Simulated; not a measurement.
**Run report: C2H4OS, geometry relaxation**

C2H4OS, computed with RKS PBE0-D4/def2-TZVP.

Figures and captions count atoms from 1; the log counts them from 0 in places.

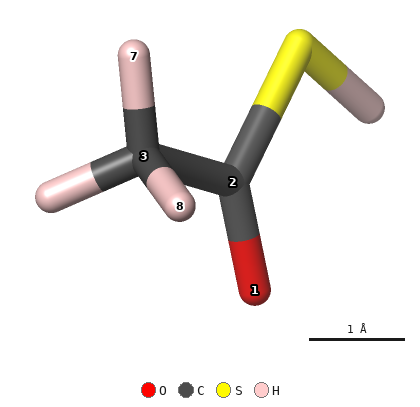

**Figure 1.** The starting structure (stick view, seen at a tilt; atoms are numbered from 1 in the order of the input).

### Input file
```yaml
crystal:
  periodic: [false, false, false]
  atoms:
    - {symbol: O, position_ang: [-0.962958, -0.607536, 0.175053]}
    - {symbol: C, position_ang: [-0.033788, 0.157480, 0.013874]}
    - {symbol: C, position_ang: [-0.212373, 1.640777, 0.117683]}
    - {symbol: S, position_ang: [1.608167, -0.344719, -0.353461]}
    - {symbol: H, position_ang: [1.338854, -1.668386, -0.355319]}
    - {symbol: H, position_ang: [-0.966089, 1.948953, -0.609846]}
    - {symbol: H, position_ang: [0.712320, 2.189225, -0.055209]}
    - {symbol: H, position_ang: [-0.598287, 1.872488, 1.112579]}
basis:
  gaussian: {orbitals: def2-TZVP}
hamiltonian: {xc: pbe0, dispersion: d4}
relax: {f_tol: 0.005, max_steps: 200}
```

Run on 4 threads of Oxide Virtual Turin-like, 27 GiB of memory available, shared host.

Command:
```bash
dft run in.yaml --threads 4 --pin off --events-out ev --progress --plain --max-ram 9574MiB
```

### Output
```
Functional definition: PBE0
  name "PBE0"
  cite "Adamo & Barone, J. Chem. Phys. 110, 6158 (1999) doi:10.1063/1.478522"
  cite "Perdew, Burke & Ernzerhof, Phys. Rev. Lett. 77, 3865 (1996) doi:10.1103/PhysRevLett.77.3865"
  parent pbe
  parameter a = 0.25
  parameter kappa = 0.804
  parameter beta = 0.06672455060314922
  exchange = (1 - a)*pbe_x(kappa = kappa, mu = beta*pi^2/3) + a*exact_x
  correlation = pbe_c(beta = beta)
958 factors; their error is unknown
mean field evaluation 1: about -15007.6700 eV, gradient 6.0e1 eV
mean field evaluation 2: about -14986.1840 eV, gradient 1.2e2 eV
mean field evaluation 4: about -15015.0434 eV, gradient 8.7e0 eV
mean field evaluation 8: about -15015.1919 eV, gradient 2.3e-1 eV
mean field evaluation 16: about -15015.2179 eV, gradient 2.3e-4 eV
mean field -15015.21789151 eV, -551.7990798328 hartree, gradient 4.5e-5 eV, S^2 0.000000; 0 other end points of the search recorded, 0 dependent functions left out
the calculation of the forces begins
reference -15015.21791566 eV, -551.7990807201 hartree; 20, 20 occupied and 134, 134 virtual orbitals, 958 factors
relax step   1: F+E_penalty+E_count = -15015.33955723 eV  Δ(F+E_penalty+E_count) = +0.000e0 eV  max|allowed force component| = 1.460e0 eV/Å  Δτ_max = 0.0000 Å  (29 SCF iters, accepted)
these checks for a lower state are left out or cut short: starts, cluster_reference, orbital_swaps, neighbouring_geometries, increment
958 factors; their error is unknown
mean field -15015.23285253 eV, -551.7996296401 hartree, gradient 1.0e-5 eV, S^2 0.000000; 0 other end points of the search recorded, 0 dependent functions left out
the calculation of the forces begins
reference -15015.23287668 eV, -551.7996305277 hartree; 20, 20 occupied and 134, 134 virtual orbitals, 958 factors
relax step   2: F+E_penalty+E_count = -15015.35452325 eV  Δ(F+E_penalty+E_count) = -1.497e-2 eV  max|allowed force component| = 6.877e-1 eV/Å  Δτ_max = 0.0124 Å  (33 SCF iters, accepted)
these checks for a lower state are left out or cut short: starts, cluster_reference, orbital_swaps, neighbouring_geometries, increment
958 factors; their error is unknown
mean field evaluation 32: about -15015.2393 eV, gradient 1.1e-5 eV
mean field -15015.23929591 eV, -551.7998664300 hartree, gradient 1.1e-5 eV, S^2 0.000000; 0 other end points of the search recorded, 0 dependent functions left out
the calculation of the forces begins
reference -15015.23932007 eV, -551.7998673178 hartree; 20, 20 occupied and 134, 134 virtual orbitals, 958 factors
relax step   3: F+E_penalty+E_count = -15015.36069712 eV  Δ(F+E_penalty+E_count) = -6.174e-3 eV  max|allowed force component| = 4.366e-2 eV/Å  Δτ_max = 0.0138 Å  (32 SCF iters, accepted)
these checks for a lower state are left out or cut short: starts, cluster_reference, orbital_swaps, neighbouring_geometries, increment
958 factors; their error is unknown
mean field -15015.23946793 eV, -551.7998727515 hartree, gradient 1.2e-5 eV, S^2 0.000000; 0 other end points of the search recorded, 0 dependent functions left out
the calculation of the forces begins
reference -15015.23949207 eV, -551.7998736387 hartree; 20, 20 occupied and 134, 134 virtual orbitals, 958 factors
relax step   4: F+E_penalty+E_count = -15015.36096033 eV  Δ(F+E_penalty+E_count) = -2.632e-4 eV  max|allowed force component| = 4.636e-2 eV/Å  Δτ_max = 0.0066 Å  (34 SCF iters, accepted)
these checks for a lower state are left out or cut short: starts, cluster_reference, orbital_swaps, neighbouring_geometries, increment
958 factors; their error is unknown
mean field -15015.23948409 eV, -551.7998733455 hartree, gradient 1.2e-5 eV, S^2 0.000000; 0 other end points of the search recorded, 0 dependent functions left out
the calculation of the forces begins
reference -15015.23950823 eV, -551.7998742326 hartree; 20, 20 occupied and 134, 134 virtual orbitals, 958 factors
relax step   5: F+E_penalty+E_count = -15015.36097291 eV  Δ(F+E_penalty+E_count) = -1.258e-5 eV  max|allowed force component| = 2.000e-2 eV/Å  Δτ_max = 0.0020 Å  (35 SCF iters, accepted)
these checks for a lower state are left out or cut short: starts, cluster_reference, orbital_swaps, neighbouring_geometries, increment
958 factors; their error is unknown
mean field -15015.23950205 eV, -551.7998740054 hartree, gradient 1.2e-5 eV, S^2 0.000000; 0 other end points of the search recorded, 0 dependent functions left out
the calculation of the forces begins
reference -15015.23952619 eV, -551.7998748925 hartree; 20, 20 occupied and 134, 134 virtual orbitals, 958 factors
relax step   6: F+E_penalty+E_count = -15015.36098535 eV  Δ(F+E_penalty+E_count) = -1.244e-5 eV  max|allowed force component| = 6.890e-3 eV/Å  Δτ_max = 0.0019 Å  (35 SCF iters, accepted)
these checks for a lower state are left out or cut short: starts, cluster_reference, orbital_swaps, neighbouring_geometries, increment
958 factors; their error is unknown
mean field -15015.23950271 eV, -551.7998740297 hartree, gradient 1.2e-5 eV, S^2 0.000000; 0 other end points of the search recorded, 0 dependent functions left out
the calculation of the forces begins
reference -15015.23952685 eV, -551.7998749168 hartree; 20, 20 occupied and 134, 134 virtual orbitals, 958 factors
relax step   7: F+E_penalty+E_count = -15015.36098819 eV  Δ(F+E_penalty+E_count) = -2.839e-6 eV  max|allowed force component| = 2.456e-4 eV/Å  Δτ_max = 0.0007 Å  (35 SCF iters, accepted)
958 factors; their error is unknown
mean field evaluation 64: about -15015.2395 eV, gradient 1.3e-4 eV
```

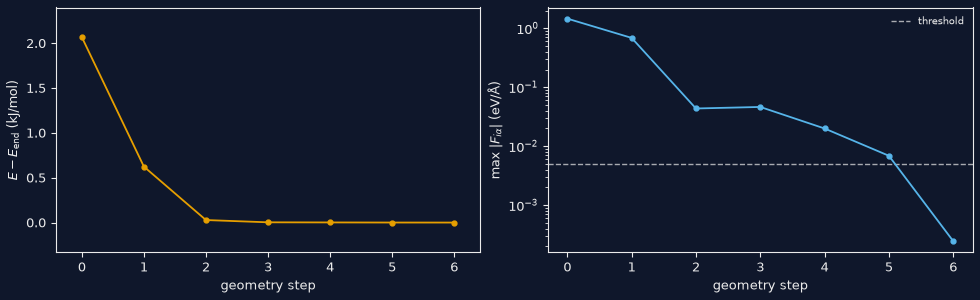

**Figure 2.** Progress of the relaxation, step by step (the first geometry is step 0 here and step 1 in the log).

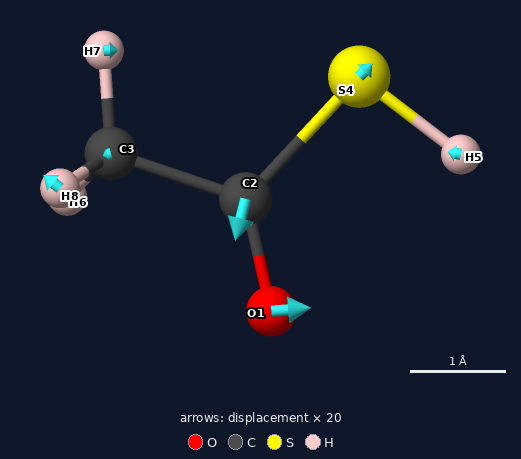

**Figure 3.** The starting structure with the displacements as teal arrows, magnified 20 times (ball-and-stick view, seen on its broad side). The two geometries are laid on each other by the best rigid fit. C2 moves most after the best rigid fit: 0.023 Å. Largest moves by element: C 0.023 Å, O 0.021 Å, H 0.011 Å, S 0.010 Å. Among the contacts that change: C2–S4 1.756 → 1.786 Å, O1–C2 1.214 → 1.197 Å, S4–H5 1.351 → 1.343 Å, C2–C3 1.498 → 1.503 Å. Among the angles that change: O1–C2–C3 121.6° → 123.8°. After 6 geometry steps the energy has fallen by 2.07 kJ/mol. The largest force component goes from 1.5 to 0.00025 eV/Å. (Atoms are counted from 1 in the order of the input.)

```
mean field -15015.23950271 eV, -551.7998740297 hartree, gradient 1.2e-5 eV, S^2 0.000000; 1 other end points of the search recorded, 0 dependent functions left out
the calculation of the forces begins
reference -15015.23952685 eV, -551.7998749168 hartree; 20, 20 occupied and 134, 134 virtual orbitals, 958 factors
Total energy: -15015.36101232 eV, -551.8043394257 hartree
Atom 0 at    -0.952607    -0.625520     0.171144 Å, force    -0.000172    -0.000158     0.000005 eV/Å
Atom 1 at    -0.055827     0.152733     0.017965 Å, force    -0.000015     0.000078    -0.000223 eV/Å
Atom 2 at    -0.215353     1.644224     0.118404 Å, force     0.000246     0.000116     0.000232 eV/Å
Atom 3 at     1.617398    -0.347891    -0.355007 Å, force     0.000089     0.000052     0.000146 eV/Å
Atom 4 at     1.337387    -1.661404    -0.354181 Å, force    -0.000036    -0.000017    -0.000085 eV/Å
Atom 5 at    -0.965033     1.960315    -0.609567 Å, force    -0.000103    -0.000222    -0.000018 eV/Å
Atom 6 at     0.715522     2.182400    -0.056868 Å, force    -0.000037    -0.000001    -0.000042 eV/Å
Atom 7 at    -0.595641     1.883425     1.113465 Å, force     0.000028     0.000151    -0.000015 eV/Å
Dipole moment:     0.195914     0.306250    -0.027031 e Å
```

### Trajectory as extended XYZ (Å, eV, eV/Å), 7 frames, from step=1 to step=7
```
8
Properties=species:S:1:pos:R:3:forces:R:3 step=1 energy=-15015.33956
O    -0.9630   -0.6075    0.1751    0.9544   0.4782  -0.1792
C    -0.0338    0.1575    0.0139   -1.4596  -0.5922   0.2802
C    -0.2124    1.6408    0.1177    0.1179   0.1569  -0.0175
S     1.6082   -0.3447   -0.3535    0.3315  -0.2976  -0.0828
H     1.3389   -1.6684   -0.3553    0.0023   0.1952   0.0081
H    -0.9661    1.9490   -0.6098    0.0223  -0.0069  -0.0001
H     0.7123    2.1892   -0.0552    0.0111   0.0726   0.0008
H    -0.5983    1.8725    1.1126    0.0202  -0.0062  -0.0096
8
Properties=species:S:1:pos:R:3:forces:R:3 step=2 energy=-15015.35452
O    -0.9541   -0.6160    0.1728    0.3315   0.1319  -0.0640
C    -0.0415    0.1532    0.0153   -0.6877  -0.1172   0.1397
C    -0.2113    1.6415    0.1175    0.0435   0.0922  -0.0050
S     1.6088   -0.3456   -0.3536    0.2946  -0.1836  -0.0701
H     1.3318   -1.6631   -0.3536    0.0121   0.0756   0.0008
H    -0.9640    1.9505   -0.6102    0.0005   0.0046  -0.0024
H     0.7123    2.1937   -0.0550    0.0038  -0.0076  -0.0012
H    -0.5962    1.8740    1.1122    0.0016   0.0043   0.0023
8
Properties=species:S:1:pos:R:3:forces:R:3 step=3 energy=-15015.36070
O    -0.9548   -0.6222    0.1727    0.0327  -0.0137  -0.0065
C    -0.0549    0.1523    0.0183   -0.0013   0.0316  -0.0009
C    -0.2154    1.6453    0.1185    0.0321  -0.0201  -0.0068
S     1.6194   -0.3526   -0.3562   -0.0395   0.0437   0.0108
H     1.3404   -1.6657   -0.3556   -0.0158  -0.0130   0.0028
H    -0.9652    1.9597   -0.6099   -0.0022  -0.0024  -0.0016
H     0.7136    2.1882   -0.0555   -0.0047  -0.0238   0.0000
H    -0.5973    1.8833    1.1132   -0.0013  -0.0022   0.0022
8
Properties=species:S:1:pos:R:3:forces:R:3 step=4 energy=-15015.36096
O    -0.9526   -0.6251    0.1719   -0.0188  -0.0271  -0.0004
C    -0.0557    0.1522    0.0177    0.0212   0.0464   0.0055
C    -0.2150    1.6442    0.1184    0.0007  -0.0091  -0.0034
S     1.6175   -0.3476   -0.3554   -0.0024  -0.0039  -0.0013
H     1.3365   -1.6606   -0.3541    0.0044  -0.0083  -0.0014
H    -0.9645    1.9595   -0.6101   -0.0005   0.0040   0.0013
H     0.7157    2.1830   -0.0564   -0.0039  -0.0047   0.0005
H    -0.5960    1.8825    1.1134   -0.0006   0.0028  -0.0007
8
Properties=species:S:1:pos:R:3:forces:R:3 step=5 energy=-15015.36097
O    -0.9525   -0.6254    0.1721   -0.0034  -0.0065   0.0088
C    -0.0554    0.1526    0.0197   -0.0041   0.0112  -0.0200
C    -0.2153    1.6443    0.1186    0.0024  -0.0046   0.0069
S     1.6170   -0.3478   -0.3556    0.0059  -0.0019   0.0032
H     1.3372   -1.6613   -0.3556   -0.0002  -0.0003   0.0003
H    -0.9640    1.9595   -0.6107    0.0003  -0.0008   0.0002
H     0.7158    2.1824   -0.0560   -0.0007   0.0003   0.0005
H    -0.5970    1.8840    1.1129   -0.0003   0.0027   0.0000
8
Properties=species:S:1:pos:R:3:forces:R:3 step=6 energy=-15015.36098
O    -0.9526   -0.6255    0.1718    0.0037   0.0044  -0.0029
C    -0.0559    0.1528    0.0179   -0.0058  -0.0068   0.0069
C    -0.2154    1.6443    0.1185    0.0007  -0.0016  -0.0025
S     1.6172   -0.3480   -0.3553    0.0027   0.0010  -0.0017
H     1.3379   -1.6617   -0.3545   -0.0021   0.0022   0.0004
H    -0.9647    1.9604   -0.6099    0.0000   0.0004  -0.0002
H     0.7156    2.1823   -0.0564    0.0005   0.0014  -0.0002
H    -0.5962    1.8836    1.1133    0.0003  -0.0009   0.0001
8
Properties=species:S:1:pos:R:3:forces:R:3 step=7 energy=-15015.36099
O    -0.9526   -0.6255    0.1711   -0.0002  -0.0002   0.0000
C    -0.0558    0.1527    0.0180    0.0000   0.0001  -0.0002
C    -0.2154    1.6442    0.1184    0.0002   0.0001   0.0002
S     1.6174   -0.3479   -0.3550    0.0001   0.0001   0.0001
H     1.3374   -1.6614   -0.3542    0.0000   0.0000  -0.0001
H    -0.9650    1.9603   -0.6096   -0.0001  -0.0002   0.0000
H     0.7155    2.1824   -0.0569    0.0000   0.0000   0.0000
H    -0.5956    1.8834    1.1135    0.0000   0.0002   0.0000
```

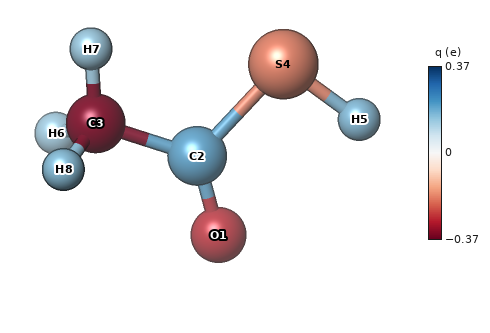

**Figure 4.** Mulliken charges, as the colour of each atom (ball-and-stick view, seen at a tilt; atoms are numbered from 1 in the order of the input; Mulliken charges depend strongly on the basis). By element: O −0.28, C −0.35 to +0.20, S −0.19 and H +0.14 to +0.17 e.

### Key numbers

```tsv
quantity	value
outcome	converged
total energy	−15015.3610 eV
mean-field energy	−15015.2395 eV
dispersion energy	−0.1215 eV
SCF solution under orbital rotations	stable
largest force (length of the vector) at the end	under 0.001 eV/Å
dipole moment	1.75 D
wall time	8.5 s (CPU time 27 s)
peak memory	0.49 GiB
```
